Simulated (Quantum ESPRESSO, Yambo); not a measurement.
Two runs on InF3 (R-3c).

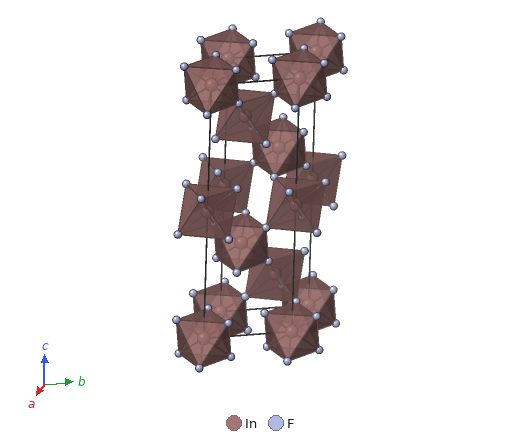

The structure (indium brown, fluorine light blue). Some periodic images of atoms are drawn too.

The structure is trigonal, space group R-3c (No. 167). Conventional cell: a = 5.204 Å, b = 5.204 Å, c = 14.723 Å, α = 90.00°, β = 90.00°, γ = 120.00°. Nearest to In lie 6 F at 2.08 Å. Nearest to F lie 2 In at 2.08 Å. Farther neighbours and most contacts between anions are not listed.

```cif
data_structure
_symmetry_space_group_name_H-M 'P 1'
_symmetry_Int_Tables_number 1
_cell_length_a 5.7543
_cell_length_b 5.7543
_cell_length_c 5.7543
_cell_angle_alpha 53.771
_cell_angle_beta 53.771
_cell_angle_gamma 53.771
_cell_volume 115.11
loop_
_atom_site_label
_atom_site_type_symbol
_atom_site_fract_x
_atom_site_fract_y
_atom_site_fract_z
_atom_site_occupancy
In1 In 0.50000 0.50000 0.50000 1
In2 In 0.00000 0.00000 0.00000 1
F3 F 0.39571 0.75000 0.10429 1
F4 F 0.75000 0.10429 0.39571 1
F5 F 0.89571 0.60429 0.25000 1
F6 F 0.25000 0.89571 0.60429 1
F7 F 0.60429 0.25000 0.89571 1
F8 F 0.10429 0.39571 0.75000 1
```

The cell and positions are those that the Materials Project relaxed with its own functionals (PBE, PBE+U or r2SCAN), kept fixed.

The first (Yambo, G0W0 on LDA, norm-conserving files, 4×4×4 mesh, 133 bands, screening to 95.2 eV, Godby-Needs plasmon pole) moved the gap on the mesh from 4.01 eV to 7.80 eV.

Q: What gap does the second give (Yambo, one-shot COHSEX on LDA, norm-conserving files, 4×4×4 mesh, 133 bands, screening to 95.2 eV, static)?

8.77 eV, that is +0.97 eV from the first. The static limit lacks the factor Z and usually overshoots.

In the one-shot COHSEX run levels were corrected at 2 k points alone, so a gap called «on the mesh» is the least over those, and an edge elsewhere would be missed.

The many-body steps are scalar-relativistic: spin-orbit coupling is not in them.

Measured cost of this study's runs, whether or not they are used above (LDA, InF3, 8 atoms, cutoff 80 Ry), on shared hosts:

| program | run | k-mesh | bands | hardware | wall time |
| --- | --- | --- | --- | --- | --- |
| Quantum ESPRESSO's pw.x | SCF | 6×6×6 | – | 4 MPI ranks of Arm Neoverse V2 | 65 s |
| Quantum ESPRESSO's pw.x | states at fixed density | 4×4×4 | 265 | 4 MPI ranks of Arm Neoverse V2 | 92 s |

Each time is that of one step. Some steps read the files of earlier runs, which need not all be listed here.

[Paths, hosts, dates, memory and timing lines, banners, echoed tables and standing remarks are left out of the program output.]

[Logs are printed without paths, hosts, clocks, repeated set-up lines and the standing remarks that a program may print on its own settings, such as how far it seeks lower states.]

[Runs of the session that timed out or met a known fault of the program may be left out.]

[Hosts, paths, dates, database ids (printed as entryN), source tags and the programs' standing remarks are cut or masked in the printed files.]

[This study's Quantum ESPRESSO runs used version 7.5.]
